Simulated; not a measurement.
# GaNi: which magnetic order is lowest

Aim: find out whether GaNi carries moments, and which collinear order costs least.

Calculated with an electronic-structure code; LDA; plane-wave spin-polarised DFT, collinear, default PAW files, self-consistent single point.

The database entry behind the starting cell differs from later determinations by our own check (about 0.2 % long), so it need not match the best structure at ambient conditions.

### 1. Set-up

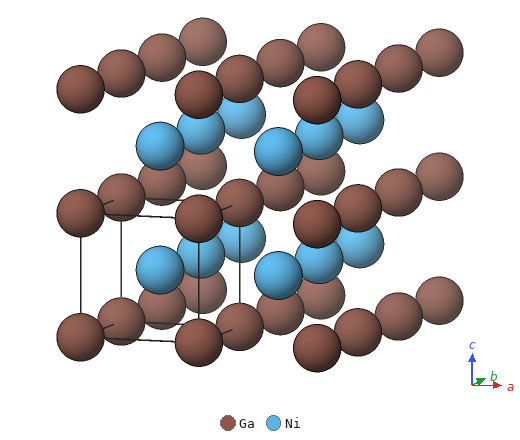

The starting structure, seen slightly off an axis (gallium brown, nickel blue). 2×3×2 cells are drawn. Some periodic images of atoms are drawn too.

Coordinates:

```cif
data_structure
_symmetry_space_group_name_H-M 'Pm-3m'
_symmetry_Int_Tables_number 221
_cell_length_a 2.8860
_cell_length_b 2.8860
_cell_length_c 2.8860
_cell_angle_alpha 90.000
_cell_angle_beta 90.000
_cell_angle_gamma 90.000
_cell_volume 24.04
loop_
_atom_site_label
_atom_site_type_symbol
_atom_site_symmetry_multiplicity
_atom_site_Wyckoff_symbol
_atom_site_fract_x
_atom_site_fract_y
_atom_site_fract_z
_atom_site_occupancy
Ga1 Ga 1 a 0.00000 0.00000 0.00000 1
Ni1 Ni 1 b 0.50000 0.50000 0.50000 1
```

### 2. Run 1 (ferro +)

A self-consistent run from these starting moments shows which magnetic state they lead to.

All moments start parallel, the simplest order.

Input file input.yaml:

```yaml
crystal:
  lattice:
    - [2.886, 0.0, 0.0]
    - [0.0, 2.886, 0.0]
    - [0.0, 0.0, 2.886]
  atoms:
    - { symbol: Ga, position: [0.0, 0.0, 0.0] }
    - { symbol: Ni, position: [0.5, 0.5, 0.5], spin: 1.0 }
magnetization:
  spin_polarized: true
kpoints:
  mp_grid: { grid: [14, 14, 14] }
hamiltonian:
  xc: lda
scf:
  occupations: { method: fermi_dirac, width: 0.1 }
  lower_state_search: "off"
checkpoint:
  write: ground.run
  compress: false
  write_wavefunctions: false
  write_every: 100000
```

On the command line:

```
$ dft run input.yaml --threads 2 --pin off --max-ram 5120MiB --backend cpu --events-out ev --progress --plain --runs-dir out
```

Numbers of over 12 decimals in the logs are rounded to 6 here.

The program printed:

```text
Engine: dft, aarch64-unknown-linux-gnu
Pseudopotentials: kind: paw
Pseudopotential: Ga, paw, valence charge 13, recommended cutoff 420 eV (normal), Ga.paw
Pseudopotential: Ni, paw, valence charge 18, recommended cutoff 420 eV (normal), Ni.paw
Functional definition: SPW92
  exchange = slater_x
  correlation = pw_c
Crystal: 2 atoms, lattice volume = 24.037 Å³
Basis set: ecut = 420 eV, 461 PW (Γ)
Bands: 20, of which v1, the nominal top of the filled ones, is band 16 counted from 1 (15 counted from 0)
Symmetry: 48 space group operations
Space group: Pm-3m (ITA 221), of the structure as read, at distance tolerance 2.9e-5 Å
Magnetic group: BNS 221.92 (UNI 1594), of the structure as read, at distance tolerance 2.9e-5 Å
k-points: 120 of 2744
Non-local potential: Ga, projectors of the file, l = 0: 2, l = 1: 2, l = 2: 3, l = 3: 1
Non-local potential: Ni, projectors of the file, l = 0: 3, l = 1: 2, l = 2: 3, l = 3: 1
PAW form: soft (Blöchl's): semilocal exchange-correlation on the pseudo side does not see the compensation charge
PAW frozen core: Ga, regenerated for the run's functional, and the local potential with it (the file was generated under x = pbe(κ = 0.804, μ = 0.219515), c = pbe(β = 0.066725))
PAW frozen core: Ni, regenerated for the run's functional, and the local potential with it (the file was generated under x = pbe(κ = 0.804, μ = 0.219515), c = pbe(β = 0.066725))
PAW one-centre angular grid: Ga, 590 points (default); XC on 64 Gauss nodes
PAW one-centre angular grid: Ni, 590 points (default); XC on 64 Gauss nodes
Initial density: superposition of atomic densities (chi_scale 0.1, normalization cell)
Starting moments: Σ|m| = 1 μB on 1 of 2 sites
Initial wavefunctions: pseudopotential atomic-orbital guess
Functional: x = slater, c = lda
SCF iter   1: F=—  HF=-9481.855006 eV  |F-HF|=—  |Δ(HF+E_count)|=         —  Δρ=1.45e-1 (↑2.58e-2 ↓1.45e-1)  dr2=4.70e0  dr2_m=1.19e0  M=0.140 μB ∫|m|=0.206 μB  β_m=0.30  ethr=3.10e-3  ⟨swp⟩=5.1  Hψ=19621  notcnv=0
preconditioner: auto → none  [metal: Δε(μ)=0.049 eV  Ē_g=14.694 eV  σ=0.100 eV  W_gap=0.12  n_scr=6 (ndim 8)  ℏωp=36.3 eV  f_vac=0.000  D(μ)=0.62/eV (n_scr^D=0)  sad-step TF]
SCF iter   2: F=—  HF=-9481.370270 eV  |F-HF|=—  |Δ(HF+E_count)|=   4.85e-1  Δρ=5.59e-2 (↑5.59e-2 ↓4.76e-2)  dr2=4.00e-1  dr2_m=5.12e-1  M=0.179 μB ∫|m|=0.235 μB  β_m=0.30  ethr=3.10e-3  ⟨swp⟩=3.3  Hψ=10536  notcnv=0  defer=28
SCF iter   3: F=—  HF=-9481.219169 eV  |F-HF|=—  |Δ(HF+E_count)|=   1.51e-1  Δρ=4.51e-2 (↑3.45e-2 ↓4.51e-2)  dr2=1.88e-1  dr2_m=3.22e-1  M=0.144 μB ∫|m|=0.192 μB  β_m=0.30  ethr=1.29e-3  ⟨swp⟩=2.8  Hψ=9550  notcnv=0  defer=25
SCF iter   4: F=—  HF=-9481.159266 eV  |F-HF|=—  |Δ(HF+E_count)|=   5.99e-2  Δρ=3.10e-2 (↑3.10e-2 ↓2.68e-2)  dr2=3.77e-3  dr2_m=1.82e-1  M=0.132 μB ∫|m|=0.173 μB  β_m=0.30  ethr=6.05e-4  ⟨swp⟩=2.3  Hψ=7477  notcnv=0  defer=25
SCF iter   5: F=—  HF=-9481.173539 eV  |F-HF|=—  |Δ(HF+E_count)|=   1.43e-2  Δρ=2.43e-2 (↑2.43e-2 ↓2.23e-2)  dr2=1.06e-3  dr2_m=1.19e-1  M=0.108 μB ∫|m|=0.143 μB  β_m=0.30  ethr=1.22e-5  ⟨swp⟩=2.0  Hψ=9840  notcnv=0  defer=24
SCF iter   6: F=—  HF=-9481.183647 eV  |F-HF|=—  |Δ(HF+E_count)|=   1.01e-2  Δρ=2.02e-2 (↑2.02e-2 ↓1.75e-2)  dr2=1.52e-3  dr2_m=7.83e-2  M=0.089 μB ∫|m|=0.119 μB  β_m=0.30  ethr=3.40e-6  ⟨swp⟩=2.0  Hψ=8127  notcnv=0  defer=24
Mixer restart at iter 6: flushing history
spin-set hold released at iteration 6 (site moments contracting): the magnetisation degrees of freedom join the quasi-Newton model from the next iteration; the mixer history was flushed
SCF iter   7: F=—  HF=-9481.188231 eV  |F-HF|=—  |Δ(HF+E_count)|=   4.58e-3  Δρ=1.69e-2 (↑1.43e-2 ↓1.69e-2)  dr2=1.06e-3  dr2_m=5.35e-2  M=0.071 μB ∫|m|=0.097 μB  β_m=0.58  ethr=3.40e-6  ⟨swp⟩=1.8  Hψ=6471  notcnv=0  defer=24
SCF iter   8: F=—  HF=-9481.276177 eV  |F-HF|=—  |Δ(HF+E_count)|=   8.79e-2  Δρ=3.43e-2 (↑3.43e-2 ↓2.64e-2)  dr2=6.05e-1  dr2_m=3.45e-3  M=0.027 μB ∫|m|=0.037 μB  β_m=0.16  ethr=3.40e-6  ⟨swp⟩=3.7  Hψ=11995  notcnv=0  defer=24  recentre
SCF iter   9: F=—  HF=-9481.194028 eV  |F-HF|=—  |Δ(HF+E_count)|=   8.21e-2  Δρ=9.18e-3 (↑8.87e-3 ↓9.18e-3)  dr2=2.04e-5  dr2_m=1.80e-2  M=0.041 μB ∫|m|=0.058 μB  β_m=0.40  ethr=3.40e-6  ⟨swp⟩=3.1  Hψ=12510  notcnv=0  defer=14
SCF iter  10: F=—  HF=-9481.197036 eV  |F-HF|=—  |Δ(HF+E_count)|=   3.01e-3  Δρ=4.06e-4 (↑3.50e-4 ↓4.06e-4)  dr2=6.35e-6  dr2_m=2.94e-5  M=0.000 μB ∫|m|=0.003 μB  β_m=0.64  ethr=6.59e-8  ⟨swp⟩=3.0  Hψ=9928  notcnv=0  defer=14
SCF iter  11: F=—  HF=-9481.197063 eV  |F-HF|=—  |Δ(HF+E_count)|=   2.76e-5  Δρ=1.58e-4 (↑9.33e-5 ↓1.58e-4)  dr2=3.32e-6  dr2_m=2.45e-6  M=-0.000 μB ∫|m|=0.001 μB  β_m=0.82  ethr=2.05e-8  ⟨swp⟩=2.5  Hψ=8179  notcnv=0  defer=14
SCF iter  12: F=—  HF=-9481.197066 eV  |F-HF|=—  |Δ(HF+E_count)|=   2.84e-6  Δρ=3.11e-5 (↑3.11e-5 ↓1.77e-5)  dr2=2.79e-7  dr2_m=2.22e-8  M=-0.000 μB ∫|m|=0.000 μB  β_m=0.80  ethr=1.07e-8  ⟨swp⟩=1.5  Hψ=5493  notcnv=0  defer=14
iter 13 did not close the SCF: its close was put off for a magnetic moment that had not settled (scf_convergence_deferred on its scf_iter line)
SCF iter  13: F=-9481.197066 eV  HF=-9481.197066 eV  |F-HF|=1.85e-9  |Δ(HF+E_count)|=   2.66e-8  Δρ=3.36e-6 (↑3.36e-6 ↓2.56e-6)  dr2=3.37e-9  dr2_m=1.14e-9  M=-0.000 μB ∫|m|=0.000 μB  β_m=0.86  ethr=3.23e-10  ⟨swp⟩=3.0  Hψ=12412  notcnv=0
SCF iter  14: F=-9481.197066 eV  HF=-9481.197066 eV  |F-HF|=1.92e-9  |Δ(HF+E_count)|=   2.12e-9  Δρ=1.18e-6 (↑1.18e-6 ↓1.04e-6)  dr2=6.90e-10  dr2_m=1.34e-11  M=-0.000 μB ∫|m|=0.000 μB  ethr=1.09e-11  ⟨swp⟩=1.4  Hψ=13548  notcnv=0
WARN: the starting moments were not kept: the SCF closed with an absolute magnetisation of 2.1e-6 μB, where they sum to 1 μB in size (1 site). That is at most 0.1 of that sum. Measured as dr2_m measures the in/out step, that magnetisation stands 7.6e-13 eV from none, at or under the dr2_threshold of 1.0e-7 eV: it is no larger than a step whose dr2_m would equal this threshold. The system may hold no moment; this SCF  [...]
SCF 1 converged in 14 iterations: F = -9481.197066 eV  dr2 = 6.90e-10
  greatest PAW one-centre occupation: 1.002 electrons in one spin orbital (limit 2), on the Ni atom at site 1 (counted from 0), in its partial waves of l = 1
SCF converged after 14 iterations
Magnetization: -0.0000 μB (15.5000 up, 15.5000 down)
Absolute magnetization: 0.0000 μB (∫|ρ↑−ρ↓|, with the PAW one-centre terms)
Spin contamination: 0.0000 ħ² per cell (⟨S²⟩ above its minimum at these occupations)
Per-site moments (μB) at R_I (Å): [(-1.8537461304913241e-7, 1.030982), (-3.7227782589738423e-7, 1.030982)]
Free energy (F): -9481.197066 eV
Harris-Foulkes:  -9481.197066 eV  (|F-HF|=1.92e-9)
Internal energy: -9481.167760 eV  (E = F + TS)
E sigma→0 (E₀):  -9481.182413 eV
Entropy (-TS):   -0.029306 eV (-14.653 meV/atom)
Fermi energy:    16.321478 eV
--- Per-component energies (eV) ---
  E_band       = -272.406825
  E_kinetic    = 404.472538
  E_local      = -5164.955792  (includes V_loc(G=0)·N_el)
  E_nonlocal   = 1070.871367
  E_hartree    = 2268.713586
  E_xc         = -154.579073
  E_vxc        = -169.720417  (∫ρ·V_xc dr)
  E_paw        = -3481.948927  (= ΣΔE_a)
  E_vpaw       = -950.502925  (= ΣTr[D̂ρ^β])
  E_aug_tail   = 0.000342  (compensation charges beyond the density's cutoff)
  E_ewald      = -4425.904401
  E_core_change = 2.162600  (= ΣΔE_core)
  E_smearing   = -0.029306  (= −TS)
  E_closure    = -0.000000  (closes the sum)
  Σ components = -9481.197066   (vs F -9481.197066, Δ=0.00e0)
```

Run time: 4.7 s. Hardware: 2 threads of Arm Neoverse V1, shared host; peak memory 0.35 GiB.

The site moment vanishes on all atoms.

The run ends non-magnetic by the rule used here (no moment over 0.15 μB; the largest is 0.000).

### 3. Order 2, typed as antiferro q=(1/2,1/2,1/2) +−

Wavevectors q are in fractions of the reciprocal vectors of the first cell as typed.

Now an order with opposed moments, at the same cutoff and smearing.

The cell is doubled to 4 atoms to hold this order.

input.yaml, the sections that differ from step 2:

```yaml
crystal:
  lattice:
    - [5.772, 0.0, 0.0]
    - [2.886, 2.886, 0.0]
    - [2.886, 0.0, 2.886]
  atoms:
    - { symbol: Ga, position: [0.0, 0.0, 0.0] }
    - { symbol: Ga, position: [0.5, 0.0, 0.0] }
    - { symbol: Ni, position: [0.75, 0.5, 0.5], spin: 1.0 }
    - { symbol: Ni, position: [0.25, 0.5, 0.5], spin: -1.0 }
kpoints:
  mp_grid: { grid: [7, 14, 14] }
# magnetization, hamiltonian, scf, checkpoint: as in step 2
```

The program printed:

```text
[...]
Crystal: 4 atoms, lattice volume = 48.075 Å³
Basis set: ecut = 420 eV, 941 PW (Γ)
Bands: 39, of which v1, the nominal top of the filled ones, is band 31 counted from 1 (30 counted from 0)
[... 1 set-up line as in the run before ...]
[...]
k-points: 60 of 1372
[...]
Starting moments: Σ|m| = 2 μB on 2 of 4 sites
Starting magnetic order: antiferromagnet; a translation exchanges its spin sublattices: spin-degenerate at every k-point
[...]
SCF iter   1: F=—  HF=-18963.724634 eV  |F-HF|=—  |Δ(HF+E_count)|=         —  Δρ=1.03e-1 (↑1.03e-1 ↓1.03e-1)  dr2=9.43e0  dr2_m=2.26e0  M=0.000 μB ∫|m|=0.417 μB  β_m=0.30  ethr=3.10e-3  ⟨swp⟩=5.0  Hψ=7872  notcnv=0  defer=18
[...]
spin=Collinear: Kerker preconditioning applied to the charge; magnetization (m = ρ↑ − ρ↓) channel mixes plain (no charge-response kernel on spin).
SCF iter   2: F=—  HF=-18962.741450 eV  |F-HF|=—  |Δ(HF+E_count)|=   9.83e-1  Δρ=5.23e-2 (↑5.23e-2 ↓5.23e-2)  dr2=8.05e-1  dr2_m=1.04e0  M=0.000 μB ∫|m|=0.442 μB  β_m=0.30  ethr=3.10e-3  ⟨swp⟩=4.0  Hψ=5322  notcnv=0  defer=111
[...]
SCF iter  15: F=-18962.394132 eV  HF=-18962.394132 eV  |F-HF|=5.20e-10  |Δ(HF+E_count)|=  5.13e-10  Δρ=4.69e-7 (↑4.69e-7 ↓4.69e-7)  dr2=4.07e-10  dr2_m=5.46e-12  M=0.000 μB ∫|m|=0.000 μB  ethr=1.66e-11  ⟨swp⟩=1.1  Hψ=5919  notcnv=0
[...]
SCF 1 converged in 15 iterations: F = -18962.394132 eV  dr2 = 4.07e-10
[...]
SCF converged after 15 iterations
Magnetization: 0.0000 μB (31.0000 up, 31.0000 down)
Absolute magnetization: 0.0000 μB (∫|ρ↑−ρ↓|, with the PAW one-centre terms)
[...]
Per-site moments (μB) at R_I (Å): [(-7.162237688508317e-18, 1.030982), (7.162237688508311e-18, 1.030982), (7.263326038240991e-8, 1.030982), (-7.263326038240991e-8, 1.030982)]
Free energy (F): -18962.394132 eV
[...]
Internal energy: -18962.335520 eV  (E = F + TS)
E sigma→0 (E₀):  -18962.364826 eV
Entropy (-TS):   -0.058613 eV (-14.653 meV/atom)
Fermi energy:    16.321472 eV
[...]
```

Wall time 5.5 s (2 threads); peak memory 0.43 GiB; 11 s of CPU time.

The site moment vanishes on all atoms.

The run ends non-magnetic by the rule used here (no moment over 0.15 μB; the largest is 0.000).

### 4. Summary of results

| Quantity | Value |
| --- | --- |
| lowest state found | non-magnetic |
| starts that kept a moment | 0 of 2 |

In words: None of the 2 starts keeps a moment, so these runs find no magnetism at this level; orders in larger cells may still exist. The runs' energies spread over under 0.001 meV an atom.

What this leaves open: Only free energies at a smearing of 0.1 eV are compared; with states at the Fermi level the differences shift at zero width. Only 1 distinct collinear end states were compared; further patterns, canted and longer-period orders are not in the ranking. The cell is a database entry; whether it is the phase that this substance takes at low temperature was not checked, so the results belong to this structure alone. The program's own search for lower states was off in the run that this rests on.

[Logs and program files are shortened in this print: banners, set-up blocks, solver, clock and traceback lines can be left out without a mark of their own.]

[Logs are printed without paths, hosts, clocks, repeated set-up lines and the standing remarks that a program may print on its own settings, such as how far it seeks lower states.]

[Hosts, paths, dates, database ids (printed as entryN), source tags and the programs' standing remarks are cut or masked in the printed files.]

[Where a cell is said to come from a database of computed structures, the database is the Materials Project.]
